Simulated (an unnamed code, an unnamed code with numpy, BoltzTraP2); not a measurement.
# Cu2O (Cuprite): |S| of electrons against n = N_ionised, fitted and tested on a withheld row

The database entry behind the starting cell differs from later determinations by our own check (0.1 to 0.3 % short, probably kX units), so it need not match the best structure at ambient conditions.

System: Cu2O (Cuprite), 4 Cu and 2 O in the cell, space group Pn-3m. Cell as run: a = 4.260, b = 4.260, c = 4.260 Å, angles 90.0, 90.0, 90.0°, 6 atoms. From the study “What limits the mobility in Cu2O (Cuprite)”.

Method: DFT PBEsol, scalar-relativistic, plane waves, PAW (unnamed code). Settings shared by all rows: cutoff 420 eV. The relaxation-time mobilities include in-scattering, computed again from the inputs after a first pass without it. The continuum model cannot tell whether a carrier traps itself on a few atoms, as holes do in many halides and oxides. Two models stand side by side: the polaron model dresses the carrier and counts polar modes alone, while the relaxation-time model keeps the bare mass and adds acoustic and impurity scattering, so their mobilities need not agree. Hellwarth's formula also reads low where kT is well under the phonon energy, by about 3kT/2ħω. These are closed-form models on parabolic, isotropic bands, good for trends.

Parabolic valleys; elastic rates added, polar scattering with in-scattering (Rode's ladder).

Results; the value marked ? is withheld:

| n = N_ionised (cm⁻³) | \|S\| of electrons (μV/K) |
| --- | --- |
| 1.000e15 | 1030 |
| 1.000e16 | ? |
| 1.000e17 | 650 |
| 1.000e18 | 476 |
| 1.000e19 | 303 |
| 1.000e20 | 131 |

**Question.** Choose a law, fit it, and give the withheld |S| of electrons (n = N_ionised = 1.000e16 cm⁻³).

**Law.** For a non-degenerate semiconductor the Seebeck coefficient moves by (k/e) ln 10 = 198 μV/K for each decade of carriers, a straight line in log10 n. Only rows with |S| over 200 μV/K (a picked bound, near the onset of degeneracy) and past any maximum of |S| are used. In symbols, S = c0 + c1 log10 n, with |S| of electrons in μV/K.

**Fit.** Least squares on 4 rows: the means are 17.25 for log10 n and 614.75 for the value; the sums about the means are Sxx = 8.75 and Sxy = -1592.75. So c1 = Sxy/Sxx = -182.03 and c0 = 614.75 − c1 × 17.25 = 3754.74.

| n = N_ionised (cm⁻³) | log10 n | computed | fit | computed − fit |
| --- | --- | --- | --- | --- |
| 1.000e15 | 15 | 1030 | 1024.3 | 5.7 |
| 1.000e17 | 17 | 650 | 660.2 | -10.2 |
| 1.000e18 | 18 | 476 | 478.2 | -2.2 |
| 1.000e19 | 19 | 303 | 296.2 | 6.8 |

The slope is -182 μV/K a decade, 92 % of the non-degenerate 198.

**Prediction.** At n = N_ionised = 1.000e16 cm⁻³, log10 n = 16, so the law predicts 842.3 μV/K. The computed value is 836 μV/K, 6.3 below the prediction (0.7 % of it). The row lies between fitted rows, so this is an interpolation. The miss is about equal to the rms residual of the fit, 6.9.

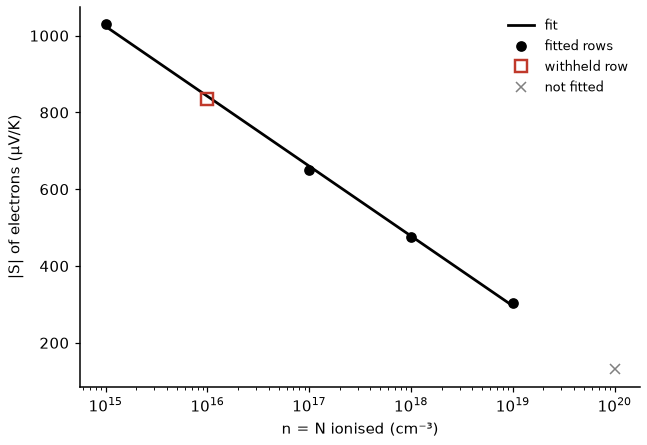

The rows, the fitted law and the withheld row.

Measured cost of this study's runs, whether or not they are used above (PBEsol, Cu2O, 6 atoms), all on 4 threads of Arm Neoverse V1, shared host:

| program | run | k-mesh | cutoff | dense mesh | runs | wall time |
| --- | --- | --- | --- | --- | --- | --- |
| unnamed code | SCF | 4×4×4 | 420 eV | – | 1 | 0.92 s |
| unnamed code | SCF | 8×8×8 | 420 eV | – | 1 | 2.9 s |
| unnamed code | SCF, dense-mesh levels and bands, from a saved state | 8×8×8 | 420 eV | 12×12×12 | 1 | 6.3 s |
| unnamed code | SCF and states at listed k-points, from a saved state | 8×8×8 | 420 eV | – | 1 | 8.7 s |
| BoltzTraP2 | BoltzTraP2 interpolation and integration | – | – | 12×12×12 | 1 | 6.4 s |
| unnamed code | SCF and states at listed k-points | 6×6×6 | 420 eV | – | 4 | 2.1 to 3.6 s each |
| unnamed code | relaxation of atoms and states at listed k-points | 6×6×6 | 420 eV | – | 2 | 13 s each |
| unnamed code | DFPT phonons | 8×8×8 | 420 eV | – | 1 | 2.1 min |

[Hosts, paths, dates, database ids (printed as entryN), source tags and the programs' standing remarks are cut or masked in the printed files.]
